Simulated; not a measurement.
**Single-point calculation of GeSe**

System: GeSe (Cm, 2 atoms in the cell).
Method: DFT LDA+D3(BJ), scalar-relativistic, plane waves, PAW, PAW set soft_1, no spin polarisation.

The structure derives from a Materials Project entry. Figures and captions count atoms from 1; the log counts them from 0 in places.

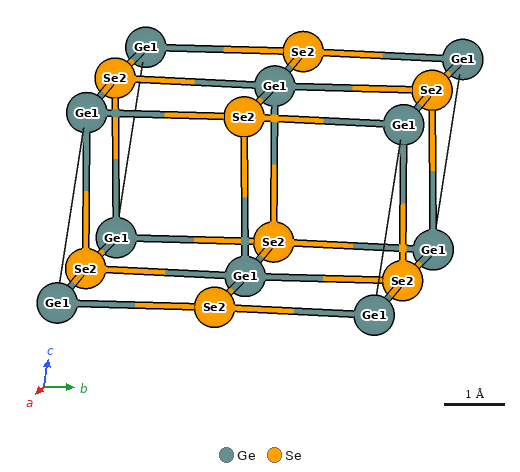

Figure 1. The structure (ball-and-stick view of the cell 2 times as large as that of the calculation, set on its symmetry axes, seen slightly off an axis; atoms are numbered from 1 in the order of the input). Near neighbours in the crystal (not all of them lie inside the picture): Ge has 6 Se at 2.62 to 2.83 Å; Se has 6 Ge at 2.62 to 2.83 Å.

**Input file**
```yaml
crystal:
  lattice:
    - [0.0, 2.7214611394, 2.7214611394]
    - [2.7214611394, 0.0, 2.7214611394]
    - [2.7214611394, 2.7214611394, 0.0]
  atoms:
    - { symbol: Ge, position: [0.0049973155, -0.0049973155, -0.0149919466] }
    - { symbol: Se, position: [0.4954039454, 0.5045960546, 0.5137881638] }
basis:
  ecutwfc: 420
kpoints:
  mp_grid: { grid: [10, 10, 10] }
hamiltonian:
  xc: lda
  pseudopotentials: { kind: paw, paw: { folder: soft_1 } }
  dispersion: d3bj
scf:
  occupations: { method: gaussian, width: 0.05 }
output:
  forces: true
  stress: true
  eigenvalues: true
  write_density: true
  write_potential: true
  elf: true
  volumetric_format: npy
```

Run on 1 thread of Arm Neoverse N1, 98 GiB of memory available, shared host.

Run as:
```bash
dft run input.yaml --threads 1 --pin off --max-ram 2048MiB --backend cpu --events-out ev --progress --plain --runs-dir out
```

**The program's output**
```
Warning: [file] the record states the generating functional pbe (its physics header spells it `PBE`), which answers neither for hamiltonian.xc's functional nor for the lda family's — results may be inconsistent (PPs are generated against a specific XC)
Warning: [file] the record states the generating functional pbe (its physics header spells it `PBE`), which answers neither for hamiltonian.xc's functional nor for the lda family's — results may be inconsistent (PPs are generated against a specific XC)
Warning: the engine holds no damping parameters fitted to this dispersion correction and functional, so the run takes those fitted to pbe (hamiltonian.dispersion, under Limitations)
Engine: dft, aarch64-unknown-linux-gnu
Pseudopotentials: kind: paw
Pseudopotential: Ge, paw, valence charge 14, recommended cutoff 420 eV (normal), [file]
Pseudopotential: Se, paw, valence charge 16, recommended cutoff 420 eV (normal), [file]
Functional definition: SPW92
  exchange = slater_x
  correlation = pw_c
Crystal: 2 atoms, lattice volume = 40.312 Å³
Basis set: ecut = 420 eV, 749 PW (Γ)
Bands: 19, of which v1, the nominal top of the filled ones, is band 15 counted from 1 (14 counted from 0)
Symmetry: 2 space group operations
Space group: Cm (ITA 8), of the structure as read, at distance tolerance 3.4e-5 Å
k-points: 282 of 1000 (time reversal used)
Non-local potential: Ge, projectors of the file, l = 0: 2, l = 1: 2, l = 2: 3, l = 3: 1
Non-local potential: Se, projectors of the file, l = 0: 2, l = 1: 2, l = 2: 3, l = 3: 1
PAW form: soft (Blöchl's): semilocal exchange-correlation on the pseudo side does not see the compensation charge
PAW frozen core: Ge, regenerated for the run's functional, and the local potential with it (the file was generated under x = pbe(κ = 0.804, μ = 0.2195149727645171), c = pbe(β = 0.06672455060314922))
PAW frozen core: Se, regenerated for the run's functional, and the local potential with it (the file was generated under x = pbe(κ = 0.804, μ = 0.2195149727645171), c = pbe(β = 0.06672455060314922))
PAW one-centre angular grid: Ge, 590 points (default); XC on 64 Gauss nodes
PAW one-centre angular grid: Se, 590 points (default); XC on 64 Gauss nodes
Initial density: superposition of atomic densities (chi_scale 0.1, normalization cell, long waves kept (reshape's long-wave potential 0.00 eV rms))
Initial wavefunctions: pseudopotential atomic-orbital guess
Functional: x = slater, c = lda
SCF iter   1: F=—  HF=-9600.399653 eV  |F-HF|=—  |Δ(HF+E_count)|=         —  Δρ=3.09e-2  dr2=4.81e-1  ethr=3.10e-3  ⟨swp⟩=5.7  Hψ=24011  notcnv=0
preconditioner: auto → none  [insulator: Δε(μ)=0.363 eV  Ē_g=10.548 eV  σ=0.050 eV  W_gap=1.00  n_scr=14 (ndim 8)  ℏωp=18.5 eV  f_vac=0.000  D(μ)=0.00/eV (n_scr^D=0)  ε∞_Penn≈4.1]
SCF iter   2: F=—  HF=-9600.240531 eV  |F-HF|=—  |Δ(HF+E_count)|=   1.59e-1  Δρ=1.14e-2  dr2=6.99e-2  ethr=1.60e-3  ⟨swp⟩=2.6  Hψ=10161  notcnv=0
SCF iter   3: F=—  HF=-9600.214824 eV  |F-HF|=—  |Δ(HF+E_count)|=   2.57e-2  Δρ=2.26e-3  dr2=2.62e-3  ethr=2.33e-4  ⟨swp⟩=2.5  Hψ=9499  notcnv=0
SCF iter   4: F=—  HF=-9600.213300 eV  |F-HF|=—  |Δ(HF+E_count)|=   1.52e-3  Δρ=7.51e-4  dr2=1.50e-4  ethr=8.74e-6  ⟨swp⟩=2.0  Hψ=9265  notcnv=0
SCF iter   5: F=—  HF=-9600.213388 eV  |F-HF|=—  |Δ(HF+E_count)|=   8.74e-5  Δρ=1.17e-4  dr2=3.91e-6  ethr=4.99e-7  ⟨swp⟩=3.0  Hψ=9593  notcnv=0
SCF iter   6: F=—  HF=-9600.213381 eV  |F-HF|=—  |Δ(HF+E_count)|=   6.68e-6  Δρ=2.27e-5  dr2=2.36e-7  ethr=1.30e-8  ⟨swp⟩=2.0  Hψ=9588  notcnv=0
SCF iter   7: F=-9600.213381 eV  HF=-9600.213381 eV  |F-HF|=8.82e-9  |Δ(HF+E_count)|=   1.36e-7  Δρ=5.69e-6  dr2=1.41e-8  ethr=3.33e-10  ⟨swp⟩=8.2  Hψ=41740  notcnv=0
SCF 1 converged in 7 iterations: F = -9600.213381 eV  dr2 = 1.41e-8
  Residual-converged pass: ⟨swp⟩=1.0  Hψ=6487  notcnv=0  max |occ|·‖R‖ = 7.0e-9 eV (tolerance 1.0e-8 eV)  dr2=1.41e-8  dr2_onsite=2.81e-9  max |Δocc| = 7.7e-20
  greatest PAW one-centre occupation: 1.000 electrons in one spin orbital (limit 2), on the Se atom at site 1 (counted from 0), in its partial waves of l = 2
SCF converged after 7 iterations
Free energy (F): -9600.213381 eV
Harris-Foulkes:  -9600.213381 eV  (|F-HF|=8.82e-9)
Internal energy: -9600.213381 eV  (E = F + TS)
E sigma→0 (E₀):  -9600.213381 eV
Fermi energy:    10.758777 eV
--- Per-component energies (eV) ---
  E_band       = -485.432061
  E_kinetic    = 205.076796
  E_local      = -4395.195888  (includes V_loc(G=0)·N_el)
  E_nonlocal   = -134.634037
  E_hartree    = 2237.504419
  E_xc         = -158.132421
  E_vxc        = -158.413914  (∫ρ·V_xc dr)
  E_paw        = -3973.409288  (= ΣΔE_a)
  E_vpaw       = -477.271509  (= ΣTr[D̂ρ^β])
  E_aug_tail   = -0.000363  (compensation charges beyond the density's cutoff)
  E_ewald      = -3384.783675
  E_disp       = -0.764609  (pairwise vdW)
  E_core_change = 4.125686  (= ΣΔE_core)
  E_smearing   = -0.000000  (= −TS)
  E_closure    = 0.000000  (closes the sum)
  Σ components = -9600.213381   (vs F -9600.213381, Δ=0.00e0)
--- Forces (eV/Å), atoms counted from 1 ---
  atom   1  Ge     0.00727301     0.00061838     0.00000000
  atom   2  Se    -0.00729593    -0.00063069     0.00000000
  max |Σ_I F_I| component: 2.29e-5 eV/Å
--- Stress (GPa, compression-positive) ---
        0.510506       0.190043       0.000000
        0.190043       0.247584       0.000000
        0.000000       0.000000       0.165999
  P = ⅓ Tr σ = 0.3080 GPa (3.080 kbar)
--- Band table (eV; the first three rows and the last of 282) ---
  k-point 0: bands = ["-37.8940", "-37.8919", "-37.8906", "-37.8895", "-37.8878", "-14.6229", "-14.6212", "-14.6170", "-14.6148", "-14.6144", "-5.1595", "5.4533", "7.9854", "8.0549", "8.0586", "14.7373", "14.7486", "14.9676", "16.4351"]
  k-point 1: bands = ["-37.8940", "-37.8919", "-37.8906", "-37.8895", "-37.8878", "-14.6233", "-14.6216", "-14.6165", "-14.6146", "-14.6139", "-5.0468", "4.7558", "7.9893", "8.0562", "8.5427", "14.1468", "14.2448", "14.3629", "16.5166"]
  k-point 2: bands = ["-37.8940", "-37.8919", "-37.8905", "-37.8894", "-37.8877", "-14.6244", "-14.6227", "-14.6152", "-14.6138", "-14.6122", "-4.7201", "3.4257", "8.0051", "8.0750", "9.2693", "13.0826", "13.1650", "13.2888", "16.7223"]
  k-point 281: bands = ["-37.8938", "-37.8920", "-37.8899", "-37.8897", "-37.8871", "-14.6399", "-14.6186", "-14.6169", "-14.6065", "-14.6042", "-3.0066", "3.1169", "3.4512", "5.9156", "5.9921", "12.8532", "16.7808", "16.8729", "18.2465"]
```

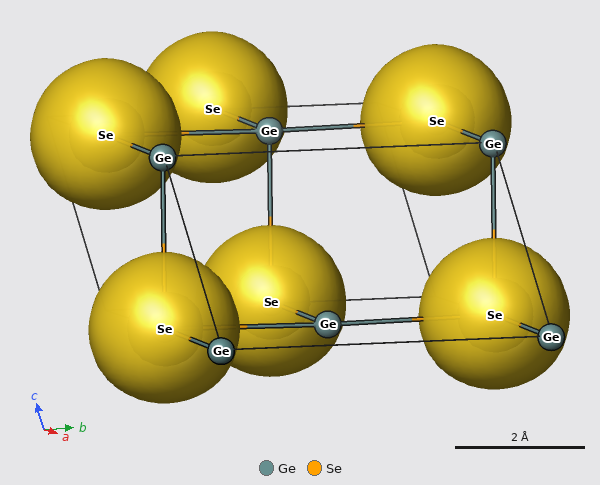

Figure 2. Isosurface of the ELF at 0.65 (yellow), seen slightly off an axis. Core shells and regions of very low density are left out. Sticks mark near contacts. The outline is the cell set on symmetry axes. Values along the shortest contacts: Ge–Se (2.62 Å): the ELF is about 0.60 at the midpoint. Ge–Se (2.67 Å): the ELF peaks at about 0.80 in the valence shell of Se, 0.9 Å from its nucleus, and drops to about 0.45 between the two atoms. In a PAW calculation such maps are meaningful between the atoms, not at the nuclei.

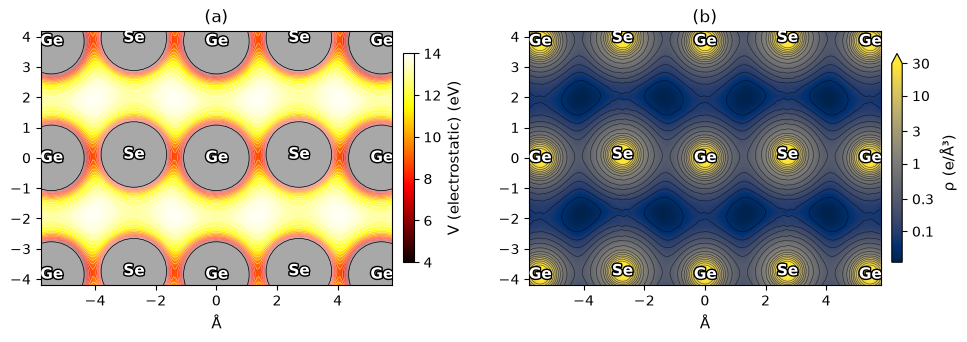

Figure 3. (a) electrostatic potential energy of an electron; (b) valence charge density (pseudo) on the (101̄) plane of the conventional cell. Grey discs, where drawn, cover atomic cores. Atoms in the plane: Ge and Se. Ge–Se (2.72 Å): the density is about 0.32 e/Å³ at the midpoint. Away from the nuclei the density in this plane falls to 0.03 e/Å³ at its lowest. Outside the cores the potential energy rises away from the atoms and is highest about 2.3 Å from the nearest atoms; outside the discs it spans about 9 eV, and its zero is arbitrary.

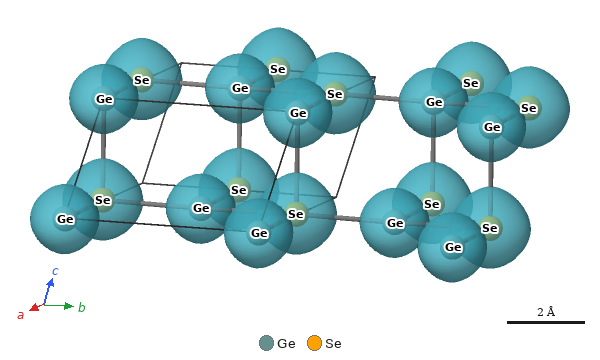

Figure 4. Isosurface of the valence electron density at 0.5 e/Å³ (cyan), seen slightly off an axis. Sticks mark near contacts. The outline is the cell set on symmetry axes. At this value the density breaks into separate islands; it holds about 80 % of the electrons treated as valence (semicore included). It is pinched off along the Ge–Se (2.62 Å), Ge–Se (2.67 Å), Ge–Se (2.72 Å) and Ge–Se (2.78 Å) contacts. On the grid the lowest density along these lines, outside the cores, is 0.38 e/Å³ (Ge–Se, 2.62 Å), 0.34 e/Å³ (Ge–Se, 2.67 Å), 0.31 e/Å³ (Ge–Se, 2.72 Å) and 0.28 e/Å³ (Ge–Se, 2.78 Å).

**Key numbers**

```json
{"quantity": "outcome", "value": "converged"}
{"quantity": "space group (tolerance 0.01 Å)", "value": "Cm (8)"}
{"quantity": "electrons treated", "value": "30"}
{"quantity": "free energy", "value": "−9600.2134 eV"}
{"quantity": "Fermi energy", "value": "10.759 eV"}
{"quantity": "gap on the k-point mesh", "value": "0.46 eV"}
{"quantity": "pressure", "value": "0.31 GPa"}
{"quantity": "largest force (length of the vector)", "value": "0.007 eV/Å"}
{"quantity": "wall time", "value": "54 s"}
{"quantity": "peak memory", "value": "0.47 GiB"}
```

Notes on the run: the PAW datasets were made with another functional; the dispersion correction has no parameters fitted for this combination and takes those fitted for PBE.
